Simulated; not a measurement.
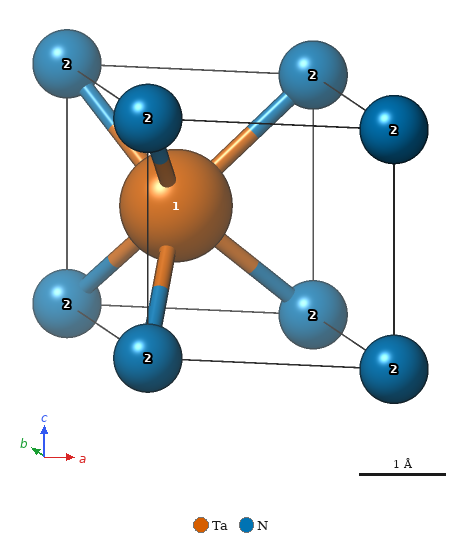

**Figure 1.** The structure as given in the input (ball-and-stick view of the cell of the calculation, seen slightly off an axis; atoms are numbered from 1 in the order of the input).

# Run report: TaN, geometry relaxation (part 1 of 2)

System: TaN (P-6m2, 2 atoms in the cell).
Method: DFT PBEsol, scalar-relativistic, plane waves, PAW, no spin polarisation.

The structure derives from an entry of the Crystallography Open Database. It belongs to a series of runs on one base structure; here: relaxed at 9 GPa. Figures and captions count atoms from 1; the log counts them from 0 in places.

The program's output
```
Engine: dft, x86_64-unknown-linux-gnu
Pseudopotentials: kind: paw
Pseudopotential: Ta, paw, valence charge 13, recommended cutoff 420 eV (normal), Ta.paw
Pseudopotential: N, paw, valence charge 5, recommended cutoff 420 eV (normal), N.paw
Functional definition: PBEsol
  exchange = pbesol_x
  correlation = pbesol_c
Crystal: 2 atoms, lattice volume = 21.256 Å³
Basis set: ecut = 420 eV, 405 PW (Γ), exchange–correlation on 40×40×40 points (8 copies of the dense FFT grid, shifted against one another)
Bands: 13, of which v1, the nominal top of the filled ones, is band 9 counted from 1 (8 counted from 0)
Symmetry: 12 space group operations
Space group: P-6m2 (ITA 187), of the structure as read, at distance tolerance 2.8e-5 Å
k-points: 296 of 4536 (time reversal used)
Non-local potential: Ta, projectors of the file, l = 0: 3, l = 1: 2, l = 2: 2, l = 3: 1
Non-local potential: N, projectors of the file, l = 0: 2, l = 1: 2, l = 2: 1
PAW form: soft (Blöchl's): semilocal exchange-correlation on the pseudo side does not see the compensation charge
PAW frozen core: Ta, regenerated for the run's functional, and the local potential with it (the file was generated under x = pbe(κ = 0.804, μ = 0.2195149727645171), c = pbe(β = 0.06672455060314922))
PAW frozen core: N, regenerated for the run's functional, and the local potential with it (the file was generated under x = pbe(κ = 0.804, μ = 0.2195149727645171), c = pbe(β = 0.06672455060314922))
PAW one-centre angular grid: Ta, 590 points (default); XC on 64 Gauss nodes
PAW one-centre angular grid: N, 110 points (default); XC on 64 Gauss nodes
Initial density: superposition of atomic densities (neutral atoms: chi_scale 0, normalization atom), corrected by the library's trained network
Initial wavefunctions: pseudopotential atomic-orbital guess
Functional: x = pbesol(κ = 0.804, μ = 0.12345679012345678), c = pbesol(β = 0.046)
SCF iter   1: F=—  HF=-10187.660324 eV  |F-HF|=—  |Δ(HF+E_count)|=         —  Δρ=1.76e-2  dr2=6.29e-2  ethr=1.77e-3  ⟨swp⟩=5.2  Hψ=18879  notcnv=0
preconditioner: auto → none  [metal: Δε(μ)=0.080 eV  Ē_g=11.093 eV  σ=0.150 eV  W_gap=0.13  n_scr=8 (ndim 8)  ℏωp=25.5 eV  f_vac=0.000  D(μ)=0.11/eV (n_scr^D=0)  sad-step TF]
SCF iter   2: F=—  HF=-10187.653450 eV  |F-HF|=—  |Δ(HF+E_count)|=   6.87e-3  Δρ=1.07e-2  dr2=2.69e-2  ethr=3.49e-4  ⟨swp⟩=1.0  Hψ=6216  notcnv=0
SCF iter   3: F=—  HF=-10187.647523 eV  |F-HF|=—  |Δ(HF+E_count)|=   5.93e-3  Δρ=1.13e-3  dr2=1.59e-4  ethr=1.50e-4  ⟨swp⟩=2.1  Hψ=4867  notcnv=0
SCF iter   4: F=—  HF=-10187.647453 eV  |F-HF|=—  |Δ(HF+E_count)|=   7.04e-5  Δρ=2.34e-4  dr2=7.41e-6  ethr=8.86e-7  ⟨swp⟩=2.1  Hψ=6246  notcnv=0
SCF iter   5: F=—  HF=-10187.647467 eV  |F-HF|=—  |Δ(HF+E_count)|=   1.41e-5  Δρ=1.86e-5  dr2=3.38e-8  ethr=4.12e-8  ⟨swp⟩=2.5  Hψ=5738  notcnv=0
SCF iter   6: F=-10187.647467 eV  HF=-10187.647467 eV  |F-HF|=1.33e-10  |Δ(HF+E_count)|=  8.49e-10  Δρ=3.50e-6  dr2=7.42e-10  ethr=1.88e-10  ⟨swp⟩=2.4  Hψ=14404  notcnv=0
the search or the solves at the SCF's close seem to have found levels that the self-consistency loop had missed (the run counts 2). By its estimate they hold under 1e-12 electrons; where the run keeps them, the occupations were computed again with them
SCF 1 converged in 6 iterations: F = -10187.647467 eV  dr2 = 7.42e-10
  greatest PAW one-centre occupation: 1.000 electrons in one spin orbital (limit 2), on the Ta atom at site 0 (counted from 0), in its partial waves of l = 0
relax step   1: F+E_penalty+E_count = -10187.64746722 eV  Δ(F+E_penalty+E_count) = +0.000e0 eV  max|allowed force component| = 3.701e-17 eV/Å  Δτ_max = 0.0000 Å  P = +0.002 GPa  Ω = 21.256 Å³  (6 SCF iters, dr2 threshold 1.00e-7 eV, accepted)
Crystal: 2 atoms, lattice volume = 20.417 Å³
Initial density: handed on by an earlier stage of this run
Initial wavefunctions: those handed on with the density
iter 1 solved again at ethr=2.91e-5 eV; its pass at ethr=3.10e-3 eV (dr2=5.24e-3 eV) is discarded
SCF iter   1: F=—  HF=-10187.606885 eV  |F-HF|=—  |Δ(HF+E_count)|=         —  Δρ=5.66e-3  dr2=5.46e-3  ethr=2.91e-5  ⟨swp⟩=1.0  Hψ=24152  notcnv=0
preconditioner: auto → none  [metal: Δε(μ)=0.094 eV  Ē_g=11.556 eV  σ=0.150 eV  W_gap=0.15  n_scr=8 (ndim 8)  ℏωp=26.0 eV  f_vac=0.000  D(μ)=0.10/eV (n_scr^D=0)]
SCF iter   2: F=—  HF=-10187.605415 eV  |F-HF|=—  |Δ(HF+E_count)|=   1.47e-3  Δρ=1.59e-3  dr2=4.02e-4  ethr=2.91e-5  ⟨swp⟩=2.1  Hψ=5148  notcnv=0
SCF iter   3: F=—  HF=-10187.605392 eV  |F-HF|=—  |Δ(HF+E_count)|=   2.30e-5  Δρ=3.25e-4  dr2=1.01e-5  ethr=2.23e-6  ⟨swp⟩=2.1  Hψ=5060  notcnv=0
SCF iter   4: F=—  HF=-10187.605414 eV  |F-HF|=—  |Δ(HF+E_count)|=   2.16e-5  Δρ=3.45e-5  dr2=1.84e-7  ethr=5.62e-8  ⟨swp⟩=2.3  Hψ=5498  notcnv=0
iter 5 did not close the SCF: its close was put off for the readings that it lacked (scf_convergence_deferred on its scf_iter line)
SCF iter   5: F=-10187.605414 eV  HF=-10187.605414 eV  |F-HF|=4.22e-9  |Δ(HF+E_count)|=   6.16e-8  Δρ=7.19e-6  dr2=7.41e-9  ethr=1.02e-9  ⟨swp⟩=2.1  Hψ=6272  notcnv=0
SCF iter   6: F=-10187.605414 eV  HF=-10187.605414 eV  |F-HF|=1.11e-10  |Δ(HF+E_count)|=   2.29e-9  Δρ=9.64e-7  dr2=1.41e-10  ethr=4.12e-11  ⟨swp⟩=2.0  Hψ=12782  notcnv=0
the search or the solves at the SCF's close seem to have found levels that the self-consistency loop had missed (the run counts 1). By its estimate they hold under 1e-12 electrons; where the run keeps them, the occupations were computed again with them
SCF 2 converged in 6 iterations: F = -10187.605414 eV  dr2 = 1.41e-10
relax step   2: F+E_penalty+E_count = -10187.60541377 eV  Δ(F+E_penalty+E_count) = +4.205e-2 eV  max|allowed force component| = 7.401e-17 eV/Å  Δτ_max = 0.0000 Å  P = +15.719 GPa  Ω = 20.417 Å³  energy of the carried Pulay correction = +2.571e-3 eV  (6 SCF iters, dr2 threshold 2.00e-7 eV, accepted)
Crystal: 2 atoms, lattice volume = 20.767 Å³
iter 1 solved again at ethr=8.98e-6 eV; its pass at ethr=3.10e-3 eV (dr2=1.62e-3 eV) is discarded
SCF iter   1: F=—  HF=-10187.636023 eV  |F-HF|=—  |Δ(HF+E_count)|=         —  Δρ=2.97e-3  dr2=1.63e-3  ethr=8.98e-6  ⟨swp⟩=1.3  Hψ=23934  notcnv=0
preconditioner: auto → none  [metal: Δε(μ)=0.070 eV  Ē_g=11.405 eV  σ=0.150 eV  W_gap=0.11  n_scr=8 (ndim 8)  ℏωp=25.8 eV  f_vac=0.000  D(μ)=0.11/eV (n_scr^D=0)]
SCF iter   2: F=—  HF=-10187.635503 eV  |F-HF|=—  |Δ(HF+E_count)|=   5.20e-4  Δρ=8.83e-4  dr2=1.13e-4  ethr=8.98e-6  ⟨swp⟩=2.5  Hψ=5634  notcnv=0
SCF iter   3: F=—  HF=-10187.635503 eV  |F-HF|=—  |Δ(HF+E_count)|=   4.41e-7  Δρ=1.84e-4  dr2=2.64e-6  ethr=6.27e-7  ⟨swp⟩=2.3  Hψ=5339  notcnv=0
iter 4 did not close the SCF: its close was put off for the readings that it lacked (scf_convergence_deferred on its scf_iter line)
SCF iter   4: F=-10187.635504 eV  HF=-10187.635504 eV  |F-HF|=1.18e-8  |Δ(HF+E_count)|=   1.57e-6  Δρ=1.30e-5  dr2=2.14e-8  ethr=1.46e-8  ⟨swp⟩=2.0  Hψ=5362  notcnv=0
iter 5 did not close the SCF: its close was put off for the readings that it lacked (scf_convergence_deferred on its scf_iter line)
SCF iter   5: F=-10187.635504 eV  HF=-10187.635504 eV  |F-HF|=1.18e-10  |Δ(HF+E_count)|=   5.62e-9  Δρ=2.00e-6  dr2=4.28e-10  ethr=1.19e-10  ⟨swp⟩=2.0  Hψ=6251  notcnv=0
SCF iter   6: F=-10187.635504 eV  HF=-10187.635504 eV  |F-HF|=7.28e-12  |Δ(HF+E_count)|=  1.64e-11  Δρ=3.14e-7  dr2=7.56e-12  ethr=2.38e-12  ⟨swp⟩=1.0  Hψ=11601  notcnv=0
SCF 3 converged in 6 iterations: F = -10187.635504 eV  dr2 = 7.56e-12
relax step   3: F+E_penalty+E_count = -10187.63550414 eV  Δ(F+E_penalty+E_count) = -3.009e-2 eV  max|allowed force component| = 7.401e-17 eV/Å  Δτ_max = 0.0000 Å  P = +8.988 GPa  Ω = 20.767 Å³  energy of the carried Pulay correction = +1.476e-3 eV  (6 SCF iters, dr2 threshold 2.00e-7 eV, accepted)
Crystal: 2 atoms, lattice volume = 20.764 Å³
iter 1 solved again at ethr=4.02e-8 eV; its pass at ethr=3.10e-3 eV (dr2=7.23e-6 eV) is discarded
SCF iter   1: F=—  HF=-10187.635417 eV  |F-HF|=—  |Δ(HF+E_count)|=         —  Δρ=2.37e-4  dr2=1.14e-5  ethr=4.02e-8  ⟨swp⟩=2.2  Hψ=23455  notcnv=0
preconditioner: auto → none  [metal: Δε(μ)=0.076 eV  Ē_g=11.407 eV  σ=0.150 eV  W_gap=0.12  n_scr=8 (ndim 8)  ℏωp=25.8 eV  f_vac=0.000  D(μ)=0.11/eV (n_scr^D=0)]
SCF iter   2: F=—  HF=-10187.635428 eV  |F-HF|=—  |Δ(HF+E_count)|=   1.08e-5  Δρ=7.58e-5  dr2=7.34e-7  ethr=4.02e-8  ⟨swp⟩=3.0  Hψ=6506  notcnv=0
iter 3 did not close the SCF: its close was put off for the readings that it lacked (scf_convergence_deferred on its scf_iter line)
SCF iter   3: F=-10187.635428 eV  HF=-10187.635428 eV  |F-HF|=5.12e-9  |Δ(HF+E_count)|=   1.90e-7  Δρ=1.59e-5  dr2=1.29e-8  ethr=4.08e-9  ⟨swp⟩=2.6  Hψ=5806  notcnv=0
iter 4 did not close the SCF: its close was put off for the readings that it lacked (scf_convergence_deferred on its scf_iter line)
SCF iter   4: F=-10187.635428 eV  HF=-10187.635428 eV  |F-HF|=3.46e-11  |Δ(HF+E_count)|=   5.90e-9  Δρ=9.22e-7  dr2=4.66e-11  ethr=7.15e-11  ⟨swp⟩=2.1  Hψ=5769  notcnv=0
iter 5 did not close the SCF: its close was put off for the readings that it lacked (scf_convergence_deferred on its scf_iter line)
SCF iter   5: F=-10187.635428 eV  HF=-10187.635428 eV  |F-HF|=3.64e-12  |Δ(HF+E_count)|=  3.46e-11  Δρ=6.87e-8  dr2=2.95e-13  ethr=1.00e-12  ⟨swp⟩=1.0  Hψ=3908  notcnv=0
SCF iter   6: F=-10187.635428 eV  HF=-10187.635428 eV  |F-HF|=3.64e-12  |Δ(HF+E_count)|=  3.64e-12  Δρ=1.28e-8  dr2=2.04e-14  ethr=1.00e-12  ⟨swp⟩=1.0  Hψ=8880  notcnv=0
SCF 4 converged in 6 iterations: F = -10187.635428 eV  dr2 = 2.04e-14
relax step   4: F+E_penalty+E_count = -10187.63542764 eV  Δ(F+E_penalty+E_count) = +7.650e-5 eV  max|allowed force component| = 1.295e-16 eV/Å  Δτ_max = 0.0000 Å  P = +8.998 GPa  Ω = 20.764 Å³  energy of the carried Pulay correction = +1.487e-3 eV  (6 SCF iters, dr2 threshold 2.00e-7 eV, accepted)
Initial wavefunctions: pseudopotential atomic-orbital guess (no wavefunctions were taken with the density)
iter 1 solved again at ethr=1.03e-7 eV; its pass at ethr=3.10e-3 eV (dr2=1.85e-5 eV) is discarded
SCF iter   1: F=—  HF=-10187.634086 eV  |F-HF|=—  |Δ(HF+E_count)|=         —  Δρ=1.24e-4  dr2=5.07e-7  ethr=1.03e-7  ⟨swp⟩=3.1  Hψ=30380  notcnv=0
SCF iter   2: F=—  HF=-10187.634103 eV  |F-HF|=—  |Δ(HF+E_count)|=   1.64e-5  Δρ=5.85e-5  dr2=7.96e-8  ethr=2.82e-9  ⟨swp⟩=2.1  Hψ=5074  notcnv=0
SCF iter   3: F=—  HF=-10187.634103 eV  |F-HF|=—  |Δ(HF+E_count)|=   1.41e-7  Δρ=7.45e-6  dr2=1.26e-9  ethr=4.42e-10  ⟨swp⟩=2.0  Hψ=5052  notcnv=0
SCF iter   4: F=—  HF=-10187.634103 eV  |F-HF|=—  |Δ(HF+E_count)|=   3.06e-9  Δρ=4.48e-7  dr2=1.33e-11  ethr=7.00e-12  ⟨swp⟩=2.0  Hψ=5283  notcnv=0
iter 5 did not close the SCF: its close was put off for the readings that it lacked (scf_convergence_deferred on its scf_iter line)
SCF iter   5: F=-10187.634103 eV  HF=-10187.634103 eV  |F-HF|=7.28e-12  |Δ(HF+E_count)|=  5.46e-12  Δρ=6.38e-8  dr2=5.33e-13  ethr=1.00e-12  ⟨swp⟩=1.0  Hψ=3849  notcnv=0
iter 6 did not close the SCF: its close was put off for the readings that it lacked (scf_convergence_deferred on its scf_iter line)
SCF iter   6: F=-10187.634103 eV  HF=-10187.634103 eV  |F-HF|=1.82e-12  |Δ(HF+E_count)|=  1.82e-12  Δρ=6.07e-9  dr2=9.09e-15  ethr=1.00e-12  ⟨swp⟩=1.0  Hψ=3848  notcnv=0
iter 7 did not close the SCF: its close was put off for the readings that it lacked (scf_convergence_deferred on its scf_iter line)
SCF iter   7: F=-10187.634103 eV  HF=-10187.634103 eV  |F-HF|=5.46e-12  |Δ(HF+E_count)|=  3.64e-12  Δρ=1.48e-9  dr2=4.25e-16  ethr=1.00e-12  ⟨swp⟩=1.0  Hψ=3848  notcnv=0
iter 8 did not close the SCF: its close was put off for the readings that it lacked (scf_convergence_deferred on its scf_iter line)
SCF iter   8: F=-10187.634103 eV  HF=-10187.634103 eV  |F-HF|=1.82e-12  |Δ(HF+E_count)|=    0.00e0  Δρ=4.54e-10  dr2=2.15e-17  ethr=1.00e-12  ⟨swp⟩=1.0  Hψ=3848  notcnv=0
SCF iter   9: F=-10187.634103 eV  HF=-10187.634103 eV  |F-HF|=5.46e-12  |Δ(HF+E_count)|=    0.00e0  Δρ=1.35e-10  dr2=4.84e-18  ethr=1.00e-12  ⟨swp⟩=2.0  Hψ=10031  notcnv=0
SCF 5 converged in 9 iterations: F = -10187.634103 eV  dr2 = 4.84e-18
relax step   5: F+E_penalty+E_count = -10187.63410270 eV  Δ(F+E_penalty+E_count) = +1.325e-3 eV  max|allowed force component| = 1.480e-16 eV/Å  Δτ_max = 0.0000 Å  P = +8.898 GPa  Ω = 20.764 Å³  stress off target by 1.15e-1 GPa  SCF on the basis re-selected at this cell (its energy is not comparable with the rows above)  (9 SCF iters)
basis re-selected at this cell: Δ(F+E_penalty+E_count) = +1.325e-3 eV, ΔP = -0.101 GPa vs the last step (what re-selecting the basis moved, of the pressure what is left beyond the Pulay correction that the steps carried, after the strain that the cell walked since its last selection, with what the two solves' SCF thresholds leave and, on support functions, any second-order correction that the steps lacked; it is no measure of the basis error at this ecutwfc). This SCF's stress stands 1.15e-1 GPa from its target on what of the cell is left free (relax.cell.stress_tol is 2.00e-2 GPa) and its largest allowed force component is 1.48e-16 eV/Å (relax.f_tol is 1.00e-3 eV/Å): not within both, so this SCF does not close the relaxation
Crystal: 2 atoms, lattice volume = 20.759 Å³
iter 1 solved again at ethr=1.38e-9 eV; its pass at ethr=3.10e-3 eV (dr2=2.48e-7 eV) is discarded
```

The PBEsol cell relaxation behind this (2 atoms in its input) took 30 s on one thread of Intel Xeon 6975P-C (Granite Rapids), with a peak memory of 0.47 GiB. The command was `dft run input.yaml --threads 1 --pin off --max-ram 3072MiB --backend cpu --events-out ev --progress --plain --runs-dir out`. The host was shared, and the program was a development build.
